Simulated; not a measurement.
# SiNH (singlet): correlated methods under varied settings at distance Si1–H3 = 4.977 Å

What do other methods and options give for SiNH (singlet) at this geometry, and how long do they take?

Program: an electronic-structure code, Gaussian basis. Level of theory: the settings change from run to run. These are calculated values, not measurements.

19 further runs of the same task are left out: 2 for a known fault of the program, 10 that didn't finish, 7 set aside as unsound or not needed.

### Step 1. What is computed

The geometry derives from a PBE0/def2-TZVP stationary point (not a proven minimum). One bond is set to the value named and the two fragments are kept rigid.

3 atoms, charge 0, spin multiplicity 1.

Atoms are counted from 1 here; the program's logs count them from 0.

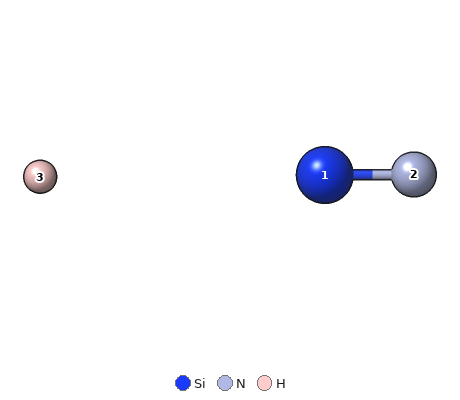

The structure; silicon blue, nitrogen light blue, hydrogen pink; atoms are numbered from 1 in the order of the file.

### Step 2. CCSD on RHF/6-31G

in.yaml reads:

```yaml
crystal:
  periodic: [false, false, false]
  atoms:
    - {symbol: Si, position_ang: [0.000000, 0.000000, -1.140022]}
    - {symbol: N, position_ang: [0.000000, 0.000000, -2.696957]}
    - {symbol: H, position_ang: [0.000000, 0.000000, 3.836978]}
basis:
  gaussian: {orbitals: 6-31G}
magnetization: {spin_polarized: false}
correlation: {method: ccsd, electrons: outside_noble_gas}
scf: {lower_state_search: light}
```

Run with:

```
dft run in.yaml --threads 1 --pin off --events-out ev --progress --plain --max-ram 2393MiB
```

The log of the run, cut to the lines that bear on the results:

```text
Functional definition: HF
  name "HF"
  cite "Fock, Z. Phys. 61, 126 (1930) doi:10.1007/BF01340294"
  parent pbe
[...]
305 factors; integrals over basis functions are off by at most 2.2e-4 eV
[...]
mean field -9346.10221332 eV, -343.4629213237 hartree, gradient 4.6e-6 eV, S^2 0.000000; 15 other end points of the search recorded, 0 dependent functions left out; unrestricted orbitals would lower it
[...]
determinant -9346.10221332 eV, -343.4629213237 hartree, with singles and doubles -9354.29188332 eV, -343.7638861453 hartree
determinant -9345.92207784 eV, -343.4563014673 hartree, with singles and doubles -9355.00964657 eV, -343.7902634583 hartree
[...]
determinant -9345.67251840 eV, -343.4471303269 hartree, with singles and doubles -9356.16600244 eV, -343.8327587525 hartree
unrestricted determinant -9352.48082516 eV, -343.6973309855 hartree, S^2 1.5274
6 core orbitals not correlated: weight in the atoms' cores, before any rotation towards them, 1.000 or more for the frozen orbitals, at most 0.000 for the correlated occupied ones
reference -9345.92207784 eV, -343.4563014673 hartree; 5, 5 occupied and 13, 13 virtual orbitals, 305 factors
second order -12.05320484 eV of doubles, -0.00000000 eV of singles
cycle   1  -6.75127448 eV  change    -1.6e0 eV  update   1.7e-1
[...]
cycle  23  -10.25360247 eV  change    2.9e-6 eV  update   3.5e-7
WARN: the results are in doubt because among natural orbitals full CI differs from the method by -0.589 eV
Total energy: -9356.17568032 eV, -343.8331144079 hartree
In doubt: among natural orbitals full CI differs from the method by -0.589 eV
```

Wall time 1.5 s (1 thread of Arm Neoverse V1, shared host).

From the report: correlation -10.2536 eV; T1 0.061; largest double amplitude 0.90. The program marks this result as in doubt; its last lines say why.

### Step 3. CCSDT/6-31G

Changes to in.yaml since step 2:

```diff
@@ -9,3 +9,3 @@
 magnetization: {spin_polarized: false}
-correlation: {method: ccsd, electrons: outside_noble_gas}
-scf: {lower_state_search: light}
+hamiltonian: {xc: {name: PBE0}, pseudopotentials: {relativity: scalar}}
+correlation: {method: ccsdt, electrons: outside_noble_gas}
```

The command is unchanged.

The log of the run, cut to the lines that bear on the results:

```text
Functional definition: PBE0
  name "PBE0"
  cite "Adamo & Barone, J. Chem. Phys. 110, 6158 (1999) doi:10.1063/1.478522"
  cite "Perdew, Burke & Ernzerhof, Phys. Rev. Lett. 77, 3865 (1996) doi:10.1103/PhysRevLett.77.3865"
  parent pbe
[...]
497 factors; integrals over basis functions are off by at most 4.5e-8 eV
[...]
reference -9361.16561051 eV, -344.0164909602 hartree; 5, 5 occupied and 13, 13 virtual orbitals, 497 factors
second order -13.57013241 eV of doubles, -0.31091211 eV of singles
cycle   1  -7.15318264 eV  change    -1.5e0 eV  update   1.6e-1
[...]
cycle  32  -11.48634468 eV  change   -3.8e-7 eV  update   6.2e-8
WARN: these amplitudes may be one of several solutions (largest doubles amplitude 0.98, level shift 13.72 eV)
Total energy: -9372.65195519 eV, -344.4386063414 hartree
Relativity: scalar
```

Run time: 2 s. Hardware: 1 thread of Arm Neoverse V1, shared host.

From the report: correlation -11.4863 eV; T1 0.034; largest double amplitude 0.98. The orbitals are Kohn-Sham ones, so correlation energy and T1 don't compare with those on Hartree-Fock orbitals. The report flags that the cluster equations may have other roots.

### Step 4. HF/6-31G

Changes to in.yaml since step 3:

```diff
@@ -9,3 +9,3 @@
 magnetization: {spin_polarized: false}
-hamiltonian: {xc: {name: PBE0}, pseudopotentials: {relativity: scalar}}
-correlation: {method: ccsdt, electrons: outside_noble_gas}
+hamiltonian: {xc: hf}
+output: {forces: true, orbitals: {seedname: orbitals}}
```

Launched as before.

The log of the run, cut to the lines that bear on the results:

```text
Functional definition: HF
  name "HF"
  cite "Fock, Z. Phys. 61, 126 (1930) doi:10.1007/BF01340294"
  parent pbe
[...]
305 factors; integrals over basis functions are off by at most 2.2e-4 eV
[...]
mean field -9346.10221332 eV, -343.4629213237 hartree, gradient 1.6e-5 eV, S^2 0.000000; 4 other end points of the search recorded, 0 dependent functions left out
[...]
reference -9346.10221332 eV, -343.4629213237 hartree; 11, 11 occupied and 13, 13 virtual orbitals, 305 factors
WARN: the results are in doubt because the forces break the atoms' symmetry
Total energy: -9346.10221332 eV, -343.4629213237 hartree
Atom 0 at     0.000000     0.000000    -1.140022 Å, force     0.147160    -0.000000     6.707891 eV/Å
Atom 1 at     0.000000     0.000000    -2.696957 Å, force    -0.112094     0.000000    -6.405704 eV/Å
Atom 2 at     0.000000     0.000000     3.836978 Å, force    -0.035066    -0.000000    -0.302187 eV/Å
Dipole moment:    -0.156100     0.000000     0.876801 e Å
In doubt: the forces break the atoms' symmetry
```

Run time: 0.33 s. Hardware: 1 thread of Arm Neoverse V1, shared host.

Mind the lines of doubt at the end of the log.

### Step 5. NEVPT2(2,2)/def2-mTZVP

in.yaml reads:

```yaml
crystal:
  periodic: [false, false, false]
  atoms:
    - {symbol: Si, position_ang: [0.000000, 0.000000, -1.140022]}
    - {symbol: N, position_ang: [0.000000, 0.000000, -2.696957]}
    - {symbol: H, position_ang: [0.000000, 0.000000, 3.836978]}
basis:
  gaussian: {orbitals: def2-mTZVP}
correlation: {method: sc_nevpt2, electrons: valence, active_space: {window: {electrons: 2, orbitals: 2}}}
output: {forces: true}
```

Same command.

The log of the run, cut to the lines that bear on the results:

```text
Functional definition: HF
  name "HF"
  cite "Fock, Z. Phys. 61, 126 (1930) doi:10.1007/BF01340294"
  parent pbe
[...]
373 factors; integrals over basis functions are off by at most 1.1e-3 eV
[...]
mean field -9349.03809469 eV, -343.5708129743 hartree, gradient 1.8e-6 eV, S^2 0.000000; 16 other end points of the search recorded, 0 dependent functions left out; unrestricted orbitals would lower it
[...]
state -9354.89549774 eV, -343.7860685661 hartree; corrected -9360.66756058 eV, -343.9981879630 hartree
[...]
Total energy: -9360.66756058 eV, -343.9981879630 hartree
Atom 0 at     0.000000     0.000000    -1.140022 Å, force    -0.000000    -0.000000     4.784080 eV/Å
Atom 1 at     0.000000     0.000000    -2.696957 Å, force     0.000000     0.000000    -4.784720 eV/Å
Atom 2 at     0.000000     0.000000     3.836978 Å, force    -0.000000    -0.000000     0.000639 eV/Å
Dipole moment:     0.000000     0.000000     0.543877 e Å
```

Run time: 2.5 s. Hardware: 1 thread of Arm Neoverse V1, shared host.

From the report: 2 determinants; active occupations 1.00, 1.00.

### Step 6. BCCD/def2-SVPD

in.yaml reads:

```yaml
crystal:
  periodic: [false, false, false]
  atoms:
    - {symbol: Si, position_ang: [0.000000, 0.000000, -1.140022]}
    - {symbol: N, position_ang: [0.000000, 0.000000, -2.696957]}
    - {symbol: H, position_ang: [0.000000, 0.000000, 3.836978]}
basis:
  gaussian: {orbitals: def2-SVPD}
magnetization: {spin_polarized: false}
hamiltonian: {xc: {name: r2SCAN}}
correlation: {method: bccd, electrons: outside_noble_gas}
output: {forces: true}
```

Launched as before.

The log of the run:

```text
Functional definition: r2SCAN
  name "r2SCAN"
  cite "Furness, Kaplan, Ning, Perdew & Sun, J. Phys. Chem. Lett. 11, 8208 (2020) doi:10.1021/acs.jpclett.0c02405"
  cite "Furness, Kaplan, Ning, Perdew & Sun, J. Phys. Chem. Lett. 11, 9248 (2020) doi:10.1021/acs.jpclett.0c03077"
  parent r2scan
  parameter k0 = 0.174
  parameter k1 = 0.065
  parameter a1 = 4.9479
  exchange = r2scan_x(k0 = k0, k1 = k1, a1 = a1)
  correlation = r2scan_c
503 factors; integrals over basis functions are off by at most 5.1e-4 eV
mean field evaluation 1: about -9345.5197 eV, gradient 8.3e1 eV
mean field evaluation 2: about -9345.5214 eV, gradient 8.3e1 eV
mean field evaluation 4: about -9360.4389 eV, gradient 2.4e1 eV
mean field evaluation 8: about -9356.7894 eV, gradient 4.4e1 eV
mean field evaluation 16: about -9370.4174 eV, gradient 2.2e-1 eV
mean field evaluation 32: about -9362.5108 eV, gradient 2.8e-6 eV
mean field evaluation 64: about -9369.7669 eV, gradient 1.0e1 eV
mean field evaluation 96: about -9304.7583 eV, gradient 4.4e1 eV
mean field -9370.41792055 eV, -344.3565070827 hartree, gradient 5.0e-6 eV, S^2 0.000000; 8 other end points of the search recorded, 0 dependent functions left out; unrestricted orbitals would lower it
unrestricted determinant -9350.76845294 eV, -343.6344024669 hartree, S^2 1.2169
6 core orbitals not correlated: weight in the atoms' cores, before any rotation towards them, 1.000 or more for the frozen orbitals, at most 0.000 for the correlated occupied ones
reference -9343.79142597 eV, -343.3780014553 hartree; 5, 5 occupied and 41, 41 virtual orbitals, 503 factors
second order -15.86358173 eV of doubles, -0.46864691 eV of singles
cycle   1  -9.40520298 eV  change    -1.9e0 eV  update   1.5e-1
cycle   2  -10.29236423 eV  change   -8.9e-1 eV  update   1.1e-1
cycle   3  -10.83502574 eV  change   -5.4e-1 eV  update   9.2e-2
cycle   4  -11.22034315 eV  change   -3.9e-1 eV  update   7.6e-2
cycle   5  -11.51170894 eV  change   -2.9e-1 eV  update   6.2e-2
cycle   6  -11.73818984 eV  change   -2.3e-1 eV  update   5.1e-2
cycle   7  -12.63216366 eV  change   -8.9e-1 eV  update   4.2e-2
cycle   8  -12.33330268 eV  change    3.0e-1 eV  update   1.1e-2
cycle   9  -12.41067622 eV  change   -7.7e-2 eV  update   1.5e-2
cycle  10  -12.54637604 eV  change   -1.4e-1 eV  update   1.1e-2
cycle  11  -12.65794393 eV  change   -1.1e-1 eV  update   6.3e-3
cycle  12  -12.61631547 eV  change    4.2e-2 eV  update   3.9e-3
cycle  13  -12.60948054 eV  change    6.8e-3 eV  update   2.1e-3
cycle  14  -12.62066493 eV  change   -1.1e-2 eV  update   2.0e-3
cycle  15  -12.64131400 eV  change   -2.1e-2 eV  update   1.3e-3
cycle  16  -12.63866459 eV  change    2.6e-3 eV  update   3.3e-4
cycle  17  -12.63939647 eV  change   -7.3e-4 eV  update   1.6e-4
cycle  18  -12.63845913 eV  change    9.4e-4 eV  update   8.4e-5
cycle  19  -12.63901500 eV  change   -5.6e-4 eV  update   4.9e-5
cycle  20  -12.63898312 eV  change    3.2e-5 eV  update   1.8e-5
cycle  21  -12.63893148 eV  change    5.2e-5 eV  update   9.0e-6
cycle  22  -12.63894958 eV  change   -1.8e-5 eV  update   3.2e-6
cycle  23  -12.63895344 eV  change   -3.9e-6 eV  update   1.5e-6
cycle  24  -12.63895464 eV  change   -1.2e-6 eV  update   6.8e-7
cycle  25  -12.63895308 eV  change    1.6e-6 eV  update   4.1e-7
cycle  26  -12.63895437 eV  change   -1.3e-6 eV  update   2.7e-7
cycle  27  -12.63895264 eV  change    1.7e-6 eV  update   1.7e-7
cycle  28  -12.63895384 eV  change   -1.2e-6 eV  update   2.5e-7
cycle  29  -12.63895379 eV  change    4.8e-8 eV  update   2.1e-7
cycle  30  -12.63895374 eV  change    4.9e-8 eV  update   1.1e-7
WARN: the results are in doubt because among natural orbitals full CI differs from the method by -0.475 eV
the calculation of the forces begins
mean field evaluation 128: about -9370.4179 eV, gradient 5.0e-6 eV
Total energy: -9356.43037972 eV, -343.8424744383 hartree
Atom 0 at     0.000000     0.000000    -1.140022 Å, force     0.000000    -0.000000     1.591864 eV/Å
Atom 1 at     0.000000     0.000000    -2.696957 Å, force    -0.000000     0.000000    -1.580073 eV/Å
Atom 2 at     0.000000     0.000000     3.836978 Å, force    -0.000000     0.000000    -0.011791 eV/Å
Dipole moment:    -0.000000    -0.000000     0.428410 e Å
In doubt: among natural orbitals full CI differs from the method by -0.475 eV
```

It took 10 s on 1 thread of Arm Neoverse V1, shared host.

From the report: correlation -12.6390 eV; largest double amplitude 0.83. The program marks this result as in doubt; its last lines say why.

[end of part 1 of 3]
